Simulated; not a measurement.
# SiH2Cl4O: geometry relaxation

System: SiH2Cl4O.
Method: RKS PBE0-D4/def2-SVP.

The input holds or restrains some coordinates. Figures and captions count atoms from 1; the log counts them from 0 in places.

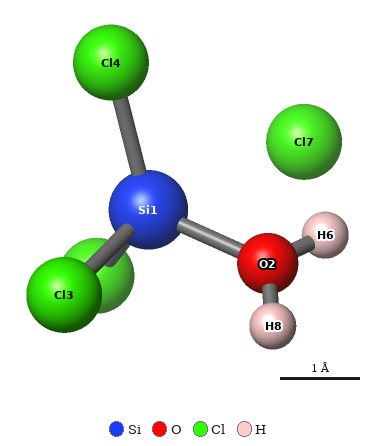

Figure 1. The input geometry (ball-and-stick view, seen at a tilt; atoms are numbered from 1 in the order of the input). Bond lengths as drawn: Cl–Si 2.01 to 2.09 Å, H–O 0.97 to 1.04 Å and O–Si 1.83 Å.

**Key numbers**

- outcome: converged under the restraints of the input
- total energy: −60011.1031 eV
- mean-field energy: −60010.7994 eV
- dispersion energy: −0.3037 eV
- SCF solution under orbital rotations: stable
- largest force (length of the vector) at the end, held atoms and coordinates included: 0.659 eV/Å
- dipole moment: 3.99 D
- hardware: 8 threads of Intel Xeon @ 2.50GHz, 180 GiB of memory available, shared host
- wall time: 24 s (CPU time 91 s)
- peak memory: 0.33 GiB

**The input**
```yaml
crystal:
  periodic: [false, false, false]
  atoms:
    - {symbol: Si, position_ang: [-0.647200, -0.216800, 0.102100]}
    - {symbol: O, position_ang: [1.141800, -0.069300, -0.239500]}
    - {symbol: Cl, position_ang: [-0.582700, -2.102300, -0.789100]}
    - {symbol: Cl, position_ang: [-1.172800, -0.692600, 1.981700]}
    - {symbol: Cl, position_ang: [-1.903600, 0.744300, -1.143300]}
    - {symbol: H, position_ang: [1.347300, 0.900900, 0.067500]}
    - {symbol: Cl, position_ang: [0.174700, 2.012300, 0.917900]}
    - {symbol: H, position_ang: [1.642500, -0.576500, -0.897200]}
basis:
  gaussian: {orbitals: def2-SVP}
hamiltonian: {xc: pbe0, dispersion: d4}
relax: {f_tol: 0.04, max_steps: 150, escape_saddle: false, constraints: [{distance: [0, 6]}, {distance: [1, 5]}, {distance: [0, 1]}, {distance: [5, 6]}]}
```

Run as:
```bash
dft run in.yaml --threads 8 --pin off --events-out ev --progress --plain --max-ram 19148MiB
```

**Output**
```
Functional definition: PBE0
  name "PBE0"
  cite "Adamo & Barone, J. Chem. Phys. 110, 6158 (1999) doi:10.1063/1.478522"
  cite "Perdew, Burke & Ernzerhof, Phys. Rev. Lett. 77, 3865 (1996) doi:10.1103/PhysRevLett.77.3865"
  parent pbe
  parameter a = 0.25
  parameter kappa = 0.804
  parameter beta = 0.06672455060314922
  exchange = (1 - a)*pbe_x(kappa = kappa, mu = beta*pi^2/3) + a*exact_x
  correlation = pbe_c(beta = beta)
1109 factors; integrals over basis functions are off by at most 4.2e-4 eV
mean field evaluation 1: about -60007.9146 eV, gradient 3.9e1 eV
mean field evaluation 2: about -60006.1774 eV, gradient 5.0e1 eV
mean field evaluation 4: about -60010.7611 eV, gradient 1.2e0 eV
mean field evaluation 8: about -60010.7646 eV, gradient 2.5e-2 eV
mean field -60010.76460810 eV, -2205.3549225904 hartree, gradient 4.7e-5 eV, S^2 0.000000; 0 other end points of the search recorded, 0 dependent functions left out
the calculation of the forces begins
reference -60010.76462997 eV, -2205.3549233942 hartree; 46, 46 occupied and 68, 68 virtual orbitals, 1109 factors
relax step   1: F+E_penalty+E_count = -60011.07033110 eV  Δ(F+E_penalty+E_count) = +0.000e0 eV  max|allowed force component| = 5.442e-1 eV/Å  Δτ_max = 0.0000 Å  (23 SCF iters, accepted)
  distance Si 0 - Cl 6 held at 2.511959 Å   reaction = +6.1464e-1 eV/Å
  distance O 1 - H 5 held at 1.038156 Å   reaction = +1.0269e-1 eV/Å
  distance Si 0 - O 1 held at 1.827284 Å   reaction = +4.6441e-1 eV/Å
  distance H 5 - Cl 6 held at 1.825755 Å   reaction = -1.0693e-2 eV/Å
these checks for a lower state are left out or cut short: starts, cluster_reference, orbital_swaps, neighbouring_geometries, increment
1109 factors; integrals over basis functions are off by at most 4.3e-4 eV
mean field evaluation 16: about -60010.7901 eV, gradient 4.5e-2 eV
mean field -60010.79162659 eV, -2205.3559155016 hartree, gradient 2.1e-5 eV, S^2 0.000000; 0 other end points of the search recorded, 0 dependent functions left out
the calculation of the forces begins
reference -60010.79164864 eV, -2205.3559163121 hartree; 46, 46 occupied and 68, 68 virtual orbitals, 1109 factors
relax step   2: F+E_penalty+E_count = -60011.09474436 eV  Δ(F+E_penalty+E_count) = -2.441e-2 eV  max|allowed force component| = 1.073e-1 eV/Å  Δτ_max = 0.0464 Å  (26 SCF iters, accepted)
  distance Si 0 - Cl 6 held at 2.511959 Å   reaction = +6.2606e-1 eV/Å
  distance O 1 - H 5 held at 1.038156 Å   reaction = -4.9163e-2 eV/Å
  distance Si 0 - O 1 held at 1.827284 Å   reaction = +8.4199e-2 eV/Å
  distance H 5 - Cl 6 held at 1.825755 Å   reaction = -3.6237e-2 eV/Å
these checks for a lower state are left out or cut short: starts, cluster_reference, orbital_swaps, neighbouring_geometries, increment
1109 factors; integrals over basis functions are off by at most 4.2e-4 eV
mean field -60010.79586015 eV, -2205.3560710820 hartree, gradient 1.5e-5 eV, S^2 0.000000; 0 other end points of the search recorded, 0 dependent functions left out
the calculation of the forces begins
reference -60010.79588215 eV, -2205.3560718906 hartree; 46, 46 occupied and 68, 68 virtual orbitals, 1109 factors
relax step   3: F+E_penalty+E_count = -60011.09920548 eV  Δ(F+E_penalty+E_count) = -4.461e-3 eV  max|allowed force component| = 7.084e-2 eV/Å  Δτ_max = 0.0255 Å  (26 SCF iters, accepted)
  distance Si 0 - Cl 6 held at 2.511959 Å   reaction = +6.2833e-1 eV/Å
  distance O 1 - H 5 held at 1.038156 Å   reaction = -3.5867e-2 eV/Å
  distance Si 0 - O 1 held at 1.827284 Å   reaction = +1.0707e-1 eV/Å
  distance H 5 - Cl 6 held at 1.825755 Å   reaction = -2.1836e-2 eV/Å
these checks for a lower state are left out or cut short: starts, cluster_reference, orbital_swaps, neighbouring_geometries, increment
1109 factors; integrals over basis functions are off by at most 4.2e-4 eV
mean field evaluation 32: about -60010.7987 eV, gradient 3.0e-5 eV
mean field -60010.79869962 eV, -2205.3561754308 hartree, gradient 4.8e-6 eV, S^2 0.000000; 0 other end points of the search recorded, 0 dependent functions left out
the calculation of the forces begins
reference -60010.79872154 eV, -2205.3561762364 hartree; 46, 46 occupied and 68, 68 virtual orbitals, 1109 factors
relax step   4: F+E_penalty+E_count = -60011.10244680 eV  Δ(F+E_penalty+E_count) = -3.241e-3 eV  max|allowed force component| = 1.120e-1 eV/Å  Δτ_max = 0.0554 Å  (27 SCF iters, accepted)
  distance Si 0 - Cl 6 held at 2.511959 Å   reaction = +6.3744e-1 eV/Å
  distance O 1 - H 5 held at 1.038156 Å   reaction = -1.4440e-1 eV/Å
  distance Si 0 - O 1 held at 1.827284 Å   reaction = +3.5733e-2 eV/Å
  distance H 5 - Cl 6 held at 1.825755 Å   reaction = -3.7357e-2 eV/Å
these checks for a lower state are left out or cut short: starts, cluster_reference, orbital_swaps, neighbouring_geometries, increment
1109 factors; integrals over basis functions are off by at most 4.2e-4 eV
mean field -60010.79940845 eV, -2205.3562014798 hartree, gradient 1.1e-5 eV, S^2 0.000000; 0 other end points of the search recorded, 0 dependent functions left out
the calculation of the forces begins
reference -60010.79943038 eV, -2205.3562022856 hartree; 46, 46 occupied and 68, 68 virtual orbitals, 1109 factors
relax step   5: F+E_penalty+E_count = -60011.10310676 eV  Δ(F+E_penalty+E_count) = -6.600e-4 eV  max|allowed force component| = 2.754e-2 eV/Å  Δτ_max = 0.0083 Å  (27 SCF iters, accepted)
```

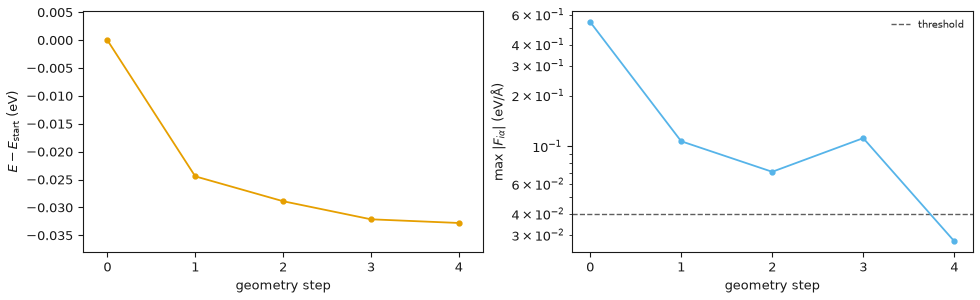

Figure 2. Progress of the restrained relaxation, step by step (the first geometry is step 0 here and step 1 in the log).

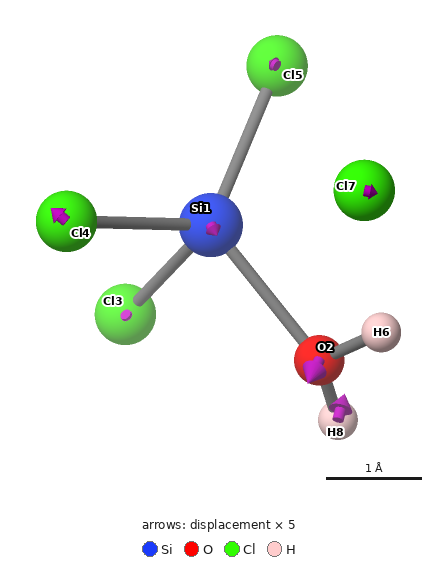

Figure 3. The starting structure with the displacements as pink arrows, magnified 5 times (ball-and-stick view, seen at a tilt). The two geometries are laid on each other by the best rigid fit. O2 moves most after the best rigid fit: 0.072 Å. By element the largest moves are O 0.072 Å, H 0.064 Å, Cl 0.044 Å, Si 0.030 Å. Among the contacts that change: Si1–Cl4 2.009 → 2.035 Å, Si1–Cl3 2.087 → 2.103 Å. Among the angles that change: Si1–O2–H8 126.2° → 120.9°, O2–Si1–Cl5 117.2° → 119.9°, Cl4–Si1–Cl5 121.9° → 119.6°. Over 4 geometry steps the energy falls by 0.033 eV. Largest force component: 0.54 eV/Å at the start, 0.028 eV/Å at the end. (Atoms are counted from 1 in the order of the input.)

```
  distance Si 0 - Cl 6 held at 2.511959 Å   reaction = +6.3683e-1 eV/Å
  distance O 1 - H 5 held at 1.038156 Å   reaction = -8.2324e-2 eV/Å
  distance Si 0 - O 1 held at 1.827284 Å   reaction = +5.5377e-2 eV/Å
  distance H 5 - Cl 6 held at 1.825755 Å   reaction = -3.3094e-2 eV/Å
1109 factors; integrals over basis functions are off by at most 4.2e-4 eV
mean field -60010.79940845 eV, -2205.3562014798 hartree, gradient 1.1e-5 eV, S^2 0.000000; 1 other end points of the search recorded, 0 dependent functions left out
the calculation of the forces begins
reference -60010.79943038 eV, -2205.3562022856 hartree; 46, 46 occupied and 68, 68 virtual orbitals, 1109 factors
Total energy: -60011.10312869 eV, -2205.3673629926 hartree
Atom 0 at    -0.618599    -0.212036     0.110430 Å, force     0.261654     0.572923     0.193313 eV/Å
Atom 1 at     1.180790    -0.091103    -0.183754 Å, force    -0.067062    -0.099315    -0.014523 eV/Å
Atom 2 at    -0.573551    -2.106524    -0.802383 Å, force     0.001367    -0.004117    -0.002991 eV/Å
Atom 3 at    -1.213477    -0.703430     1.993721 Å, force     0.001807    -0.001204     0.003156 eV/Å
Atom 4 at    -1.922809     0.731627    -1.146732 Å, force    -0.003634     0.005654    -0.001865 eV/Å
Atom 5 at     1.357075     0.902760     0.058995 Å, force     0.024706     0.045309    -0.007009 eV/Å
Atom 6 at     0.193881     2.028908     0.902887 Å, force    -0.219381    -0.546789    -0.190405 eV/Å
Atom 7 at     1.596689    -0.550203    -0.933064 Å, force     0.000544     0.027540     0.020324 eV/Å
Dipole moment:     0.648330    -0.284695    -0.434655 e Å
```

**Trajectory as extended XYZ (Å, eV, eV/Å), 5 frames, from step=1 to step=5**
```
8
Properties=species:S:1:pos:R:3:forces:R:3 step=1 energy=-60011.07033
Si   -0.6472   -0.2168    0.1021    1.0233   0.6496   0.0110
O     1.1418   -0.0693   -0.2395   -0.0337   0.0681   0.1646
Cl   -0.5827   -2.1023   -0.7891   -0.0951  -0.3033  -0.1379
Cl   -1.1728   -0.6926    1.9817   -0.2490  -0.1888   0.5442
Cl   -1.9036    0.7443   -1.1433   -0.4532   0.2082  -0.3459
H     1.3473    0.9009    0.0675   -0.0039   0.0105  -0.0526
Cl    0.1747    2.0123    0.9179   -0.1415  -0.4161  -0.1464
H     1.6425   -0.5765   -0.8972   -0.0469  -0.0282  -0.0370
8
Properties=species:S:1:pos:R:3:forces:R:3 step=2 energy=-60011.09474
Si   -0.6244   -0.2058    0.1049    0.2527   0.5175   0.1972
O     1.1675   -0.0631   -0.2233   -0.1240  -0.0859   0.0319
Cl   -0.6088   -2.1055   -0.7967    0.1073   0.0093  -0.0165
Cl   -1.2073   -0.7220    1.9915    0.0268   0.0815  -0.0362
Cl   -1.9413    0.7286   -1.1496    0.0429   0.0541   0.0662
H     1.3585    0.9235    0.0373    0.0218  -0.0138   0.0310
Cl    0.1989    2.0228    0.9206   -0.2797  -0.5538  -0.2267
H     1.6568   -0.5784   -0.8846   -0.0479  -0.0089  -0.0470
8
Properties=species:S:1:pos:R:3:forces:R:3 step=3 energy=-60011.09920
Si   -0.6268   -0.2122    0.1042    0.3029   0.5751   0.1724
O     1.1655   -0.0721   -0.2229   -0.1009  -0.0634   0.0803
Cl   -0.5859   -2.1116   -0.7988    0.0008   0.0349   0.0060
Cl   -1.2086   -0.7052    1.9962    0.0137   0.0078  -0.0610
Cl   -1.9366    0.7414   -1.1426    0.0185  -0.0447   0.0270
H     1.3582    0.9085    0.0580    0.0212   0.0293  -0.0274
Cl    0.1897    2.0221    0.9112   -0.2072  -0.5486  -0.1889
H     1.6444   -0.5708   -0.9051   -0.0491   0.0096  -0.0084
8
Properties=species:S:1:pos:R:3:forces:R:3 step=4 energy=-60011.10245
Si   -0.6157   -0.2122    0.1098    0.2445   0.5485   0.2143
O     1.1840   -0.0913   -0.1823   -0.0689  -0.1692  -0.1040
Cl   -0.5753   -2.1078   -0.8024    0.0146   0.0142  -0.0038
Cl   -1.2135   -0.7035    1.9918    0.0036  -0.0060   0.0155
Cl   -1.9200    0.7343   -1.1433   -0.0153   0.0060  -0.0279
H     1.3509    0.9057    0.0543    0.0617   0.0683   0.0021
Cl    0.1907    2.0300    0.9048   -0.1936  -0.5648  -0.2083
H     1.5989   -0.5552   -0.9326   -0.0467   0.1030   0.1120
8
Properties=species:S:1:pos:R:3:forces:R:3 step=5 energy=-60011.10311
Si   -0.6186   -0.2120    0.1104    0.2617   0.5729   0.1933
O     1.1808   -0.0911   -0.1838   -0.0671  -0.0993  -0.0145
Cl   -0.5736   -2.1065   -0.8024    0.0014  -0.0041  -0.0030
Cl   -1.2135   -0.7034    1.9937    0.0018  -0.0012   0.0032
Cl   -1.9228    0.7316   -1.1467   -0.0036   0.0057  -0.0019
H     1.3571    0.9028    0.0590    0.0247   0.0453  -0.0070
Cl    0.1939    2.0289    0.9029   -0.2194  -0.5468  -0.1904
H     1.5967   -0.5502   -0.9331    0.0005   0.0275   0.0203
```

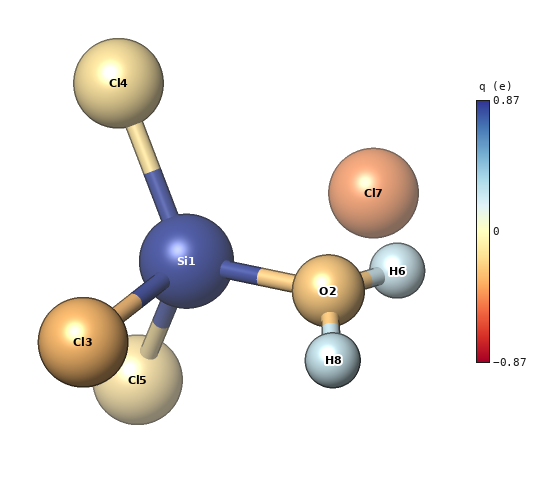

Figure 4. Mulliken charges, as the colour of each atom (ball-and-stick view, seen at a tilt; atoms are numbered from 1 in the order of the input; Mulliken charges depend strongly on the basis). By element: Si +0.83, O −0.25, Cl −0.43 to −0.17 and H +0.24 e.
